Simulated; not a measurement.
**Run report: GaBi$_{4}$Si$_{3}$, single-point calculation**

The run: single-point calculation of GaBi$_{4}$Si$_{3}$ (8 atoms in the cell). Method and program: DFT, PBE, plane waves, PAW, spin-polarised.

The structure derives from a Materials Project entry. Figures and captions count atoms from 1; the log counts them from 0 in places.

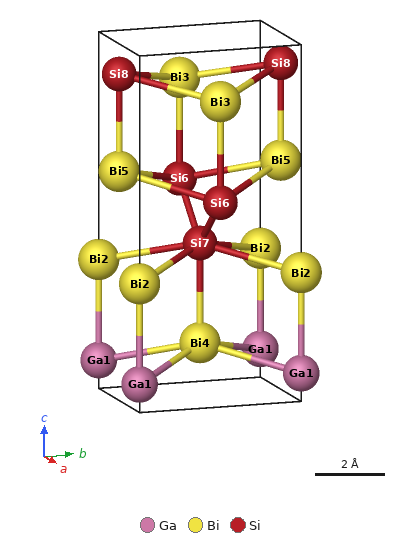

Figure 1. The structure (ball-and-stick view of the cell of the calculation, seen slightly off an axis; atoms are numbered from 1 in the order of the input).

## Summary

| quantity | value |
| --- | --- |
| outcome | converged |
| space group (tolerance 0.01 Å) | Pmm2 (25) |
| electrons treated | 85 |
| free energy | −55273.8455 eV |
| Fermi energy | 10.389 eV |
| gap on the k-point mesh | none (metallic) |
| net moment of the cell | 0.00 μB |
| integrated absolute moment | 0.00 μB |
| pressure | 0.01 GPa |
| largest force (length of the vector) | 0.004 eV/Å |
| hardware | 8 threads of Arm Neoverse V1, 24 GiB of memory available, shared host |
| wall time | 13 s (CPU time 96 s) |
| peak memory | 0.99 GiB |

## Remarks

Settings chosen away from the usual ones: magnetization set to {"spin_polarized": true}; basis.ecutwfc set to 350 eV (from 420). These settings are looser than, or depart from, a standard set-up, so the numbers are not reference values for this system. The program warns: the cutoff is below the recommended one; spin is on but no starting moments are given. Spin–orbit coupling is left out, which matters for Bi.

## Input file
```yaml
crystal:
  lattice:
    - [3.7073105018, 0.0, 0.0]
    - [0.0, 5.0125565409, 0.0]
    - [0.0, 0.0, 10.6872627574]
  atoms:
    - { symbol: Ga, position: [0.0, 0.0, 0.0791413803] }
    - { symbol: Bi, position: [0.0, 0.0, 0.3613866164] }
    - { symbol: Bi, position: [0.0, 0.5, 0.8563184167] }
    - { symbol: Bi, position: [0.5, 0.5, 0.1464254708] }
    - { symbol: Bi, position: [0.5, 0.0, 0.642438347] }
    - { symbol: Si, position: [0.0, 0.5, 0.5730972471] }
    - { symbol: Si, position: [0.5, 0.5, 0.4257973068] }
    - { symbol: Si, position: [0.5, 0.0, 0.915394215] }
basis:
  ecutwfc: "350 eV"
kpoints:
  mp_grid: { grid: [8, 6, 4] }
hamiltonian:
  xc: pbe
scf:
  occupations: { method: gaussian, width: 0.05 }
output:
  forces: true
  eigenvalues: true
  stress: true
magnetization:
  spin_polarized: true
```

Launched with:
```bash
dft run input.yaml --threads 8 --pin off --max-ram 14336MiB --backend cpu --events-out ev --progress --plain --runs-dir out
```

## Output
```
Warning: basis.ecutwfc = 350 eV is below the records' recommended 420 eV, and the density's cutoff is lower with it unless basis.ecutrho_ratio is high enough to keep the records' density cutoff: compare with a run at a higher cutoff
Engine: dft, aarch64-unknown-linux-gnu
Pseudopotentials: kind: paw
Pseudopotential: Ga, paw, valence charge 13, recommended cutoff 420 eV (normal), Ga.paw
Pseudopotential: Bi, paw, valence charge 15, recommended cutoff 420 eV (normal), Bi.paw
Pseudopotential: Si, paw, valence charge 4, recommended cutoff 420 eV (normal), Si.paw
Functional definition: PBE
  parameter kappa = 0.804
  parameter beta = 0.06672455060314922
  exchange = pbe_x(kappa = kappa, mu = beta*pi^2/3)
  correlation = pbe_c(beta = beta)
Crystal: 8 atoms, lattice volume = 198.603 Å³
Basis set: ecut = 350 eV, 2969 PW (Γ), exchange–correlation on 48×64×144 points (8 copies of the dense FFT grid, shifted against one another)
Bands: 51, of which v1, the nominal top of the filled ones, is band 43 counted from 1 (42 counted from 0)
Symmetry: 4 space group operations
Space group: Pmm2 (ITA 25), of the structure as read, at distance tolerance 5.8e-5 Å
k-points: 60 of 192 (time reversal used)
Non-local potential: Ga, projectors of the file, l = 0: 2, l = 1: 2, l = 2: 3, l = 3: 1
Non-local potential: Bi, projectors of the file, l = 0: 2, l = 1: 2, l = 2: 2, l = 3: 2
Non-local potential: Si, projectors of the file, l = 0: 2, l = 1: 2, l = 2: 2
PAW form: soft (Blöchl's): semilocal exchange-correlation on the pseudo side does not see the compensation charge
PAW one-centre angular grid: Ga, 590 points (default); XC on 64 Gauss nodes
PAW one-centre angular grid: Bi, 590 points (default); XC on 64 Gauss nodes
PAW one-centre angular grid: Si, 110 points (default); XC on 64 Gauss nodes
Initial density: superposition of atomic densities (chi_scale 0.1, normalization cell, long waves kept (reshape's long-wave potential 0.17 eV rms))
Initial wavefunctions: pseudopotential atomic-orbital guess
Functional: x = pbe(κ = 0.804, μ = 0.2195149727645171), c = pbe(β = 0.06672455060314922)
SCF iter   1: F=—  HF=-55275.254627 eV  |F-HF|=—  |Δ(HF+E_count)|=         —  Δρ=1.42e-2 (↑1.42e-2 ↓1.42e-2)  dr2=6.64e0  dr2_m=0.00e0  M=0.000 μB ∫|m|=0.000 μB  β_m=0.30  ethr=3.10e-3  ⟨swp⟩=6.5  Hψ=12449  notcnv=0  defer=1
preconditioner: auto → Kerker (q_TF=auto, 2.368 Å⁻¹)  [metal: Δε(μ)=0.011 eV  Ē_g=16.336 eV  σ=0.050 eV  W_gap=0.12  n_scr=44 (ndim 8)  ℏωp=24.3 eV  f_vac=0.000  D(μ)=4.13/eV (n_scr^D=22)]
spin=Collinear: Kerker preconditioning applied to the charge; magnetization (m = ρ↑ − ρ↓) channel mixes plain (no charge-response kernel on spin).
SCF iter   2: F=—  HF=-55274.633342 eV  |F-HF|=—  |Δ(HF+E_count)|=   6.21e-1  Δρ=1.06e-2 (↑1.06e-2 ↓1.06e-2)  dr2=3.85e0  dr2_m=0.00e0  M=0.000 μB ∫|m|=0.000 μB  β_m=0.65  ethr=3.10e-3  ⟨swp⟩=1.2  Hψ=3561  notcnv=0  defer=14
SCF iter   3: F=—  HF=-55268.726084 eV  |F-HF|=—  |Δ(HF+E_count)|=    5.91e0  Δρ=1.85e-2 (↑1.83e-2 ↓1.85e-2)  dr2=7.99e-2  dr2_m=6.08e-1  M=6.733 μB ∫|m|=6.738 μB  ethr=3.10e-3  ⟨swp⟩=3.1  Hψ=4352  notcnv=0  defer=22
Mixer restart at iter 3: flushing history
SCF iter   4: F=—  HF=-55272.946088 eV  |F-HF|=—  |Δ(HF+E_count)|=         —  Δρ=1.45e-2 (↑1.45e-2 ↓1.43e-2)  dr2=5.76e-2  dr2_m=3.71e-1  M=1.485 μB ∫|m|=1.546 μB  β_m=0.65  ethr=9.40e-5  ⟨swp⟩=4.7  Hψ=15203  notcnv=0  defer=362
SCF iter   5: F=—  HF=-55273.609338 eV  |F-HF|=—  |Δ(HF+E_count)|=   6.63e-1  Δρ=7.11e-3 (↑7.11e-3 ↓7.03e-3)  dr2=1.88e-2  dr2_m=8.90e-2  M=0.745 μB ∫|m|=0.780 μB  β_m=0.82  ethr=6.78e-5  ⟨swp⟩=2.1  Hψ=11267  notcnv=0  defer=259
SCF iter   6: F=—  HF=-55273.859749 eV  |F-HF|=—  |Δ(HF+E_count)|=   2.50e-1  Δρ=2.17e-3 (↑2.17e-3 ↓1.89e-3)  dr2=2.09e-2  dr2_m=2.61e-3  M=0.072 μB ∫|m|=0.088 μB  β_m=0.67  ethr=2.21e-5  ⟨swp⟩=2.0  Hψ=11721  notcnv=0  defer=259
Mixer restart at iter 6: flushing history
SCF iter   7: F=—  HF=-55273.845957 eV  |F-HF|=—  |Δ(HF+E_count)|=         —  Δρ=2.74e-4 (↑2.74e-4 ↓2.74e-4)  dr2=2.35e-3  dr2_m=0.00e0  M=0.000 μB ∫|m|=0.000 μB  β_m=0.67  ethr=2.21e-5  ⟨swp⟩=6.3  Hψ=7814  notcnv=0  defer=113
SCF iter   8: F=—  HF=-55273.845628 eV  |F-HF|=—  |Δ(HF+E_count)|=   3.29e-4  Δρ=1.51e-4 (↑1.51e-4 ↓1.51e-4)  dr2=7.93e-4  dr2_m=0.00e0  M=0.000 μB ∫|m|=0.000 μB  β_m=0.83  ethr=2.76e-6  ⟨swp⟩=1.0  Hψ=3540  notcnv=0  defer=115
SCF iter   9: F=—  HF=-55273.845529 eV  |F-HF|=—  |Δ(HF+E_count)|=   9.85e-5  Δρ=6.65e-5 (↑6.65e-5 ↓6.65e-5)  dr2=6.06e-5  dr2_m=0.00e0  M=0.000 μB ∫|m|=0.000 μB  β_m=0.74  ethr=9.33e-7  ⟨swp⟩=2.0  Hψ=4228  notcnv=0  defer=115
SCF iter  10: F=—  HF=-55273.845493 eV  |F-HF|=—  |Δ(HF+E_count)|=   3.60e-5  Δρ=3.91e-5 (↑3.91e-5 ↓3.91e-5)  dr2=2.24e-5  dr2_m=0.00e0  M=0.000 μB ∫|m|=0.000 μB  β_m=0.69  ethr=7.13e-8  ⟨swp⟩=2.0  Hψ=4212  notcnv=0  defer=115
SCF iter  11: F=—  HF=-55273.845489 eV  |F-HF|=—  |Δ(HF+E_count)|=   4.72e-6  Δρ=1.08e-5 (↑1.08e-5 ↓1.08e-5)  dr2=2.54e-6  dr2_m=0.00e0  M=0.000 μB ∫|m|=0.000 μB  β_m=0.83  ethr=2.63e-8  ⟨swp⟩=2.0  Hψ=4210  notcnv=0  defer=115
SCF iter  12: F=—  HF=-55273.845489 eV  |F-HF|=—  |Δ(HF+E_count)|=   3.06e-8  Δρ=2.63e-6 (↑2.63e-6 ↓2.63e-6)  dr2=1.08e-7  dr2_m=0.00e0  M=0.000 μB ∫|m|=0.000 μB  β_m=0.92  ethr=2.99e-9  ⟨swp⟩=2.1  Hψ=3632  notcnv=0  defer=115
SCF iter  13: F=-55273.845489 eV  HF=-55273.845489 eV  |F-HF|=3.27e-10  |Δ(HF+E_count)|=   1.72e-8  Δρ=7.05e-7 (↑7.05e-7 ↓7.05e-7)  dr2=7.13e-9  dr2_m=0.00e0  M=0.000 μB ∫|m|=0.000 μB  ethr=1.18e-10  ⟨swp⟩=10.2  Hψ=12977  notcnv=0
SCF 1 converged in 13 iterations: F = -55273.845489 eV  dr2 = 7.13e-9
  greatest PAW one-centre occupation: 0.994 electrons in one spin orbital (limit 2), on the Ga atom at site 0 (counted from 0), in its partial waves of l = 2
```

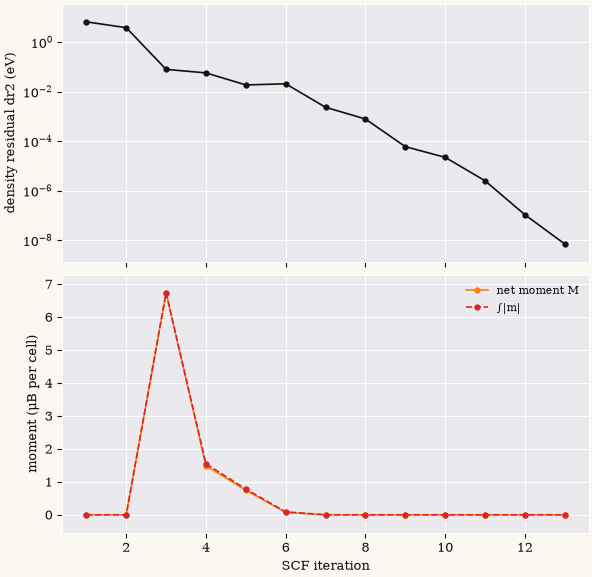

Figure 2. Convergence of the self-consistent field: density residual dr2 and magnetic moment against the SCF iteration. The residual falls almost steadily, with no more than small rises. The net moment starts and ends at 0.0 μB per cell, with excursions between 0.0 and 6.7 on the way, and ∫|m| falls to zero.

```
SCF converged after 13 iterations
Magnetization: 0.0000 μB (42.5000 up, 42.5000 down)
Absolute magnetization: 0.0000 μB (∫|ρ↑−ρ↓|)
Spin contamination: 0.0000 ħ² per cell (⟨S²⟩ above its minimum at these occupations)
Per-site moments (μB) at R_I (Å): [(0.0, 1.0515570215231862), (0.0, 1.2442769625928538), (0.0, 1.2485793614140064), (0.0, 1.23160959006907), (0.0, 1.2033248215272037), (0.0, 1.0031680994829018), (0.0, 1.0031680994829018), (0.0, 1.0515570215231862)]
Free energy (F): -55273.845489 eV
Harris-Foulkes:  -55273.845489 eV  (|F-HF|=3.27e-10)
Internal energy: -55273.842157 eV  (E = F + TS)
E sigma→0 (E₀):  -55273.843823 eV
Entropy (-TS):   -0.003332 eV (-0.416 meV/atom)
Fermi energy:    10.389227 eV
--- Per-component energies (eV) ---
  E_band       = -373.263718
  E_kinetic    = 1437.822733
  E_local      = -8377.072008  (includes V_loc(G=0)·N_el)
  E_nonlocal   = 2741.023178
  E_hartree    = 3077.677943
  E_xc         = -839.558091
  E_vxc        = -774.396977  (∫ρ·V_xc dr)
  E_paw        = -46174.511203  (= ΣΔE_a)
  E_vpaw       = -1555.992092  (= ΣTr[D̂ρ^β])
  E_aug_tail   = -0.003844  (compensation charges beyond the density's cutoff)
  E_ewald      = -7139.220865
  E_smearing   = -0.003332  (= −TS)
  E_closure    = -0.000000  (closes the sum)
  Σ components = -55273.845489   (vs F -55273.845489, Δ=0.00e0)
--- Forces (eV/Å), atoms counted from 1 ---
  atom   1  Ga     0.00000000     0.00000000     0.00428229
  atom   2  Bi     0.00000000     0.00000000     0.00071965
  atom   3  Bi     0.00000000     0.00000000     0.00007499
  atom   4  Bi     0.00000000     0.00000000    -0.00081679
  atom   5  Bi     0.00000000     0.00000000    -0.00228308
  atom   6  Si     0.00000000     0.00000000    -0.00010377
  atom   7  Si     0.00000000     0.00000000     0.00083321
  atom   8  Si     0.00000000     0.00000000    -0.00271525
  max |Σ_I F_I| component: 8.75e-6 eV/Å
--- Stress (GPa, compression-positive) ---
        0.007871       0.000000       0.000000
        0.000000       0.009414       0.000000
        0.000000       0.000000       0.012835
  P = ⅓ Tr σ = 0.0100 GPa (0.100 kbar)
--- Band table (eV; the first three rows and the last of 120) ---
  k-point 0 ↑: bands = ["-12.6596", "-12.6390", "-12.6311", "-12.6285", "-12.6247", "-12.6194", "-12.6026", "-12.5967", "-12.5907", "-12.5884", "-12.5856", "-12.5787", "-12.5708", "-12.5672", "-12.5555", "-12.5489", "-12.5456", "-12.5415", "-12.5360", "-12.5305", "-4.4323", "-4.3919", "-4.3903", "-4.3892", "-4.3819", "-2.8087", "-1.6804", "-1.5122", "0.3160", "1.7892", "2.8381", "5.3015", "5.4876", "6.0719", "6.6085", "7.2233", "7.4295", "8.5244", "8.9878", "9.7536", "9.7701", "10.8170", "11.1555", "11.2270", "11.7704", "12.8611", "12.9994", "13.1957", "13.2310", "13.6789", "13.8513"]
  k-point 1 ↑: bands = ["-12.6595", "-12.6385", "-12.6306", "-12.6277", "-12.6256", "-12.6182", "-12.6043", "-12.5966", "-12.5942", "-12.5904", "-12.5889", "-12.5733", "-12.5711", "-12.5627", "-12.5527", "-12.5485", "-12.5469", "-12.5435", "-12.5362", "-12.5318", "-4.4323", "-4.3918", "-4.3904", "-4.3892", "-4.3819", "-2.7433", "-2.0857", "-1.0027", "0.1154", "1.8072", "2.7456", "5.4779", "5.5497", "6.3422", "6.4272", "6.8754", "7.8503", "8.5448", "9.1273", "9.3833", "9.6584", "9.7507", "11.3991", "11.5804", "12.6045", "12.7101", "12.8490", "13.3364", "13.3468", "13.5015", "13.9220"]
  k-point 2 ↑: bands = ["-12.6594", "-12.6379", "-12.6300", "-12.6269", "-12.6262", "-12.6174", "-12.6060", "-12.5971", "-12.5966", "-12.5923", "-12.5904", "-12.5713", "-12.5694", "-12.5580", "-12.5497", "-12.5485", "-12.5482", "-12.5463", "-12.5363", "-12.5335", "-4.4322", "-4.3918", "-4.3905", "-4.3892", "-4.3819", "-2.6261", "-2.3432", "-0.4355", "-0.3424", "1.8271", "2.6605", "5.6427", "5.8345", "6.1201", "6.1572", "7.6155", "7.8295", "8.5242", "8.5674", "8.6980", "9.5731", "10.7198", "10.7780", "11.8323", "12.1037", "12.4200", "13.1997", "13.3974", "13.9569", "14.1586", "14.5222"]
  k-point 59 ↓: bands = ["-12.6553", "-12.6513", "-12.6300", "-12.6277", "-12.6154", "-12.6107", "-12.5913", "-12.5861", "-12.5849", "-12.5789", "-12.5750", "-12.5648", "-12.5596", "-12.5519", "-12.5516", "-12.5480", "-12.5432", "-12.5387", "-12.5225", "-12.5153", "-4.4246", "-4.4242", "-4.4083", "-4.3905", "-4.3464", "-0.1661", "-0.1031", "-0.0581", "-0.0189", "2.5441", "2.5722", "3.1853", "3.9520", "5.9540", "5.9542", "6.0684", "6.2641", "6.6870", "6.6979", "6.9027", "7.1784", "10.7906", "10.9070", "10.9081", "11.2291", "11.8439", "11.9557", "12.0263", "12.3270", "14.0335", "14.0587"]
```
